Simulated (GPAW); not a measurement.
# How little is enough? Convergence of the optics of BN

Aim: the k-mesh of the sum at mesh points that the static response and the spectrum of BN need.

Method: DFT, PBE, plane-wave PAW (GPAW data sets), scalar-relativistic, RPA, optical limit, in GPAW 26.7.0.

The database entry behind the starting cell has ideal inner coordinates that were not refined, so it need not match the best structure at ambient conditions.

## Step 1: The structure

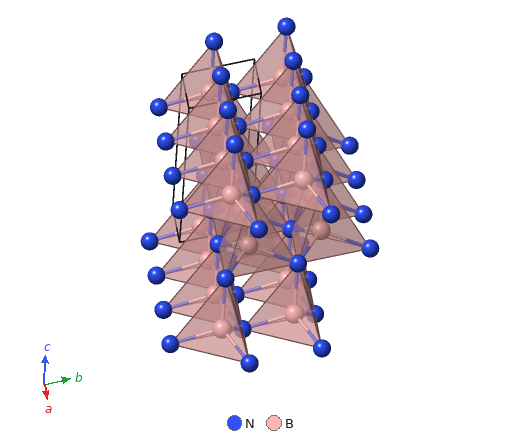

Start, viewed slightly off an axis; nitrogen blue, boron pink. 4×2×1 cells are drawn. Some periodic images of atoms are drawn too.

Structure file:

```cif
data_structure
_symmetry_space_group_name_H-M 'P 1'
_symmetry_Int_Tables_number 1
_cell_length_a 2.5360
_cell_length_b 2.5360
_cell_length_c 4.1990
_cell_angle_alpha 90.000
_cell_angle_beta 90.000
_cell_angle_gamma 120.000
_cell_volume 23.39
loop_
_atom_site_label
_atom_site_type_symbol
_atom_site_fract_x
_atom_site_fract_y
_atom_site_fract_z
_atom_site_occupancy
N1 N 0.33333 0.66667 0.87500 1
N2 N 0.66667 0.33333 0.37500 1
B3 B 0.33333 0.66667 0.50000 1
B4 B 0.66667 0.33333 0.00000 1
```

## Step 2: Bands on a coarser mesh, 6×6×3

At the fixed density, many empty bands are solved on the mesh of the response, since the spectrum sums over them.

File nscf.py:

```python
from ase.dft.bandgap import bandgap
from gpaw import GPAW, FermiDirac

calc = GPAW('gs.gpw').fixed_density(kpts={'size': (6, 6, 3), 'gamma': True}, nbands=30, convergence={'bands': 24},
                                    occupations=FermiDirac(0.001), txt='nscf.txt')
print('gap (eV)', bandgap(calc, output=None)[0])
print('direct gap (eV)', bandgap(calc, direct=True, output=None)[0])
print('top band over the Fermi level (eV)', min(calc.get_eigenvalues(kpt=k)[23] for k in range(len(calc.get_ibz_k_points()))) - calc.get_fermi_level())
calc.write('full.gpw', mode='all')
```

Command:

```console
OMP_NUM_THREADS=1 python nscf.py
```

Numbers of over 12 decimals in the logs are rounded to 6 here.

The program printed:

```text
Diagonalizing LCAO Hamiltonian
Converting LCAO to pw mode
convergence criteria:
- Maximum integral of absolute [eigenst]ate change: 4e-08 eV^2 / valence electron
maximum number of iterations: 150

SCF iterations
|iter     |      energy | eigst |  dens |
|iter:   1||             | +2.73 |       |
|iter:   2||             | +1.21 |       |
|iter:   3||             | -0.69 |       |
|iter:   4||             | -2.11 |       |
|iter:   5||             | -3.73 |       |
|iter:   6||             | -5.11 |       |
|iter:   7||             | -6.66 |       |
|iter:   8||             | -7.88c|       |
SCF steps: 8
  __  _  _
 | _ |_)|_||  |
 |__||  | ||/\| - 26.7.0

Versions:
  Python: 3.12.14
  ASE:    3.29.0
  Numpy:  2.5.5
  Scipy:  1.18.1
  Libxc:  7.0.0

Input parameters:
  mode=PW(ecut=550.0),
  convergence={'bands': 24},
  gpts=array([14, 14, 24]),
  kpts=MonkhorstPack(size=(6, 6, 3), gamma=True),
  maxiter=150,
  nbands=30,
  occupations=Occupations(name='fermi-dirac', width=0.001, fixmagmom=False),
  parallel={},
  xc=XC(name='PBE')

--- standard output ---
gap (eV) 5.187994
direct gap (eV) 8.362484
top band over the Fermi level (eV) 25.577855
```

Run time: 6.5 s. Hardware: 1 thread of Arm Neoverse V1, shared host; peak memory 0.14 GiB.

## Step 3: Spectrum

A change of the response mesh tests the sum over the zone.

File df.py:

```python
from gpaw.response.df import DielectricFunction

df = DielectricFunction('full.gpw', frequencies={'type': 'nonlinear', 'domega0': 0.03, 'omega2': 8},
                        ecut=70,
                        eta=0.12,
                        nbands=24,
                        txt='df.txt')
for direction in ['x']:
    df.get_dielectric_function(xc='RPA', direction=direction, filename=f'df_{direction}.csv')
```

Command:

```console
OMP_NUM_THREADS=1 python df.py
```

The program printed:

```text
Using integrator: PointIntegrator
NonLinearFrequencyDescriptor(from 0.000 to 57.067 eV, 482 points)
Nonperiodic BCs:  [False False False]
Using integrator: PointIntegrator
NonLinearFrequencyDescriptor(from 0.000 to 57.067 eV, 482 points)
Nonperiodic BCs:  [False False False]

Calculating chi0 body with:
    Ground state adapter containing:
    Number of spins: 1
    Number of kpoints: 108
    Number of irreducible kpoints: 17
    Number of completely occupied states: 8
    Number of partially occupied states: 8

    Linear response parametrization:
    q_c: [0.0, 0.0, 0.0]
[...]
Calculating chi0 optical extensions with:
    Ground state adapter containing:
    Number of spins: 1
    Number of kpoints: 108
    Number of irreducible kpoints: 17
    Number of completely occupied states: 8
    Number of partially occupied states: 8

    Linear response parametrization:
    Number of frequency points: 482
    Planewave cutoff: 70.0
    Number of bands: 24
    Number of planewaves: 35
    Broadening (eta): 0.12
Integrating chi0 head and wings.

Symmetries of q_c:
    Direct symmetries (Uq -> q): 6
    Indirect symmetries (TUq -> q): 6
In total 12 allowed symmetries.

17 groups of equivalent kpoints. 84.259259% reduction.

Integral kind: spectral function wings
```

Wall time 2.6 s (1 thread); peak memory 0.21 GiB.

The Im ε, E ∥ x has structure finer than the step of the table below, so its rows give means over 0.5 eV, whole bins alone (the curve runs from 0 to 14.0 eV). Peaks (eV: height): 10.74: 24.6, 11.48: 13.9, 13.77: 9.67.

Sum at mesh points, not converged in k; values under the direct gap are tails of Lorentzian lines. Im ε, E ∥ x against photon energy; means over each step:

| photon energy (eV) | Im ε, E ∥ x |
| --- | --- |
| 0.5 | 0.00268 |
| 1.0 | 0.00543 |
| 1.5 | 0.00829 |
| 2.0 | 0.0114 |
| 2.5 | 0.0147 |
| 3.0 | 0.0184 |
| 3.5 | 0.0227 |
| 4.0 | 0.0276 |
| 4.5 | 0.0336 |
| 5.0 | 0.0408 |
| 5.5 | 0.0499 |
| 6.0 | 0.0618 |
| 6.5 | 0.0779 |
| 7.0 | 0.101 |
| 7.5 | 0.138 |
| 8.0 | 0.216 |
| 8.5 | 0.587 |
| 9.0 | 0.858 |
| 9.5 | 3.31 |
| 10.0 | 4.13 |
| 10.5 | 15.4 |
| 11.0 | 13.5 |
| 11.5 | 12.3 |
| 12.0 | 8.75 |
| 12.5 | 5.28 |
| 13.0 | 4.98 |
| 13.5 | 6.87 |

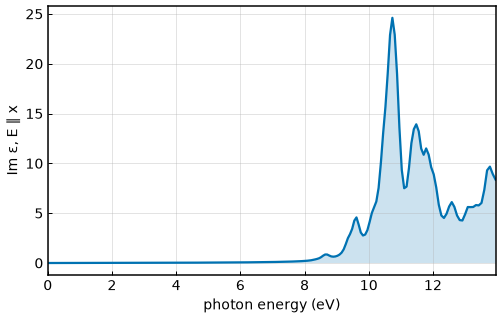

Im ε, E ∥ x, plotted against photon energy.

## Step 4: K-mesh of the sum at mesh points

A plain sum over mesh points converges slowly, because sharp features of the joint density of states are sampled at few places.

df.py is that of step 3.

Each run of this series follows a band step on its own mesh, and only the first axis is run.

| k-mesh of the sum at mesh points | electronic dielectric constant ε∞ along x | against the last (%) | curve against the last (%) | time | memory (GiB) |
| --- | --- | --- | --- | --- | --- |
| 6×6×3 | 4.518 | +1.76 | 30.2 | 9.1 s | 0.21 |
| 9×9×4 | 4.444 | +0.10 | 17.1 | 18 s | 0.22 |
| 9×9×5 | 4.444 | +0.10 | 14.4 | 20 s | 0.22 |
| 12×12×6 | 4.44 | +0.01 | 11.1 | 37 s | 0.22 |
| 12×12×7 | 4.44 | +0.00 | 8.2 | 39 s | 0.22 |
| 18×18×9 | 4.439 | +0.00 | 0.0 | 98 s | 0.24 |

The curve's departure is the area between Im ε of a run and of the last, over the area under the last, as far as both reach. Times are for 1 thread of Arm Neoverse V1, shared host, the bands' step included.

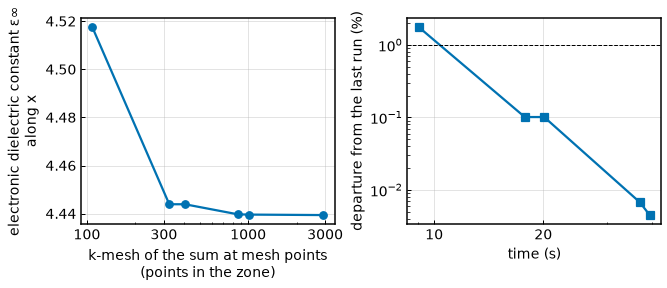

The result against the k-mesh of the sum at mesh points, and its departure from the last run against time; the dashed line marks 1 %.

The Im ε has structure finer than the step of the table below, so its rows give means over 1 eV, whole bins alone (the curve runs from 0 to 14.0 eV). Peaks (eV: height): 6×6×3 10.7: 24.6, 11.5: 13.9, 13.8: 9.67; 12×12×6 10.7: 13.6, 11.6: 13.6; 18×18×9 11.0: 13.4.

The runs together. Table of Im ε by photon energy; means over each step:

| photon energy (eV) | 6×6×3 | 12×12×6 | 18×18×9 |
| --- | --- | --- | --- |
| 1 | 0.00544 | 0.00516 | 0.00516 |
| 2 | 0.0114 | 0.0108 | 0.0108 |
| 3 | 0.0185 | 0.0175 | 0.0175 |
| 4 | 0.0278 | 0.0261 | 0.0261 |
| 5 | 0.0410 | 0.0383 | 0.0382 |
| 6 | 0.0623 | 0.0574 | 0.0573 |
| 7 | 0.103 | 0.0925 | 0.0924 |
| 8 | 0.248 | 0.198 | 0.195 |
| 9 | 1.28 | 1.00 | 0.996 |
| 10 | 5.64 | 4.92 | 4.74 |
| 11 | 15.0 | 11.5 | 12.2 |
| 12 | 8.62 | 11.4 | 11.0 |
| 13 | 5.35 | 8.16 | 7.65 |

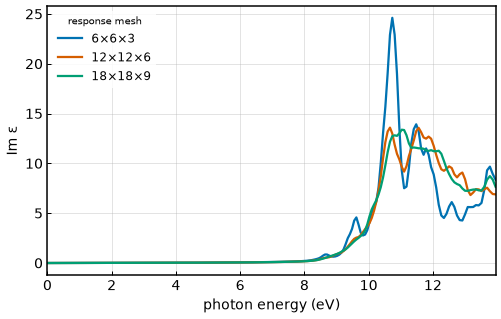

Im ε, plotted against photon energy.

From 9×9×4 on, the result stays within 1 % of the last run, at 18 % of its time. The curve still moves by 8 % between the last two runs.

## Step 5: Outcome

```yaml
k_mesh_of_the_sum_at_mesh_points: 9×9×4 (4.444, 18 s)
```

What this shows: Settings that hold the static response within 1 %: k-mesh of the sum at mesh points: 9×9×4. The cheapest run is off by 1.8 %. The other settings weren't varied here. Convergence concerns the numerics only. Excitons and phonon-assisted transitions are missing; PBE gaps are as a rule too small, which pulls the onset down and ε∞ up. In the base run the sum runs over mesh points 0.50 Å⁻¹ apart with no interpolation, so peaks are partly noise of the mesh and static values carry its error.

[Machine, clock and banner lines and Python warnings are left out of the logs.]

[Logs are printed without paths, hosts, clocks, repeated set-up lines and the standing remarks that a program may print on its own settings, such as how far it seeks lower states.]

[Hosts, paths, dates, database ids (printed as entryN), source tags and the programs' standing remarks are cut or masked in the printed files.]
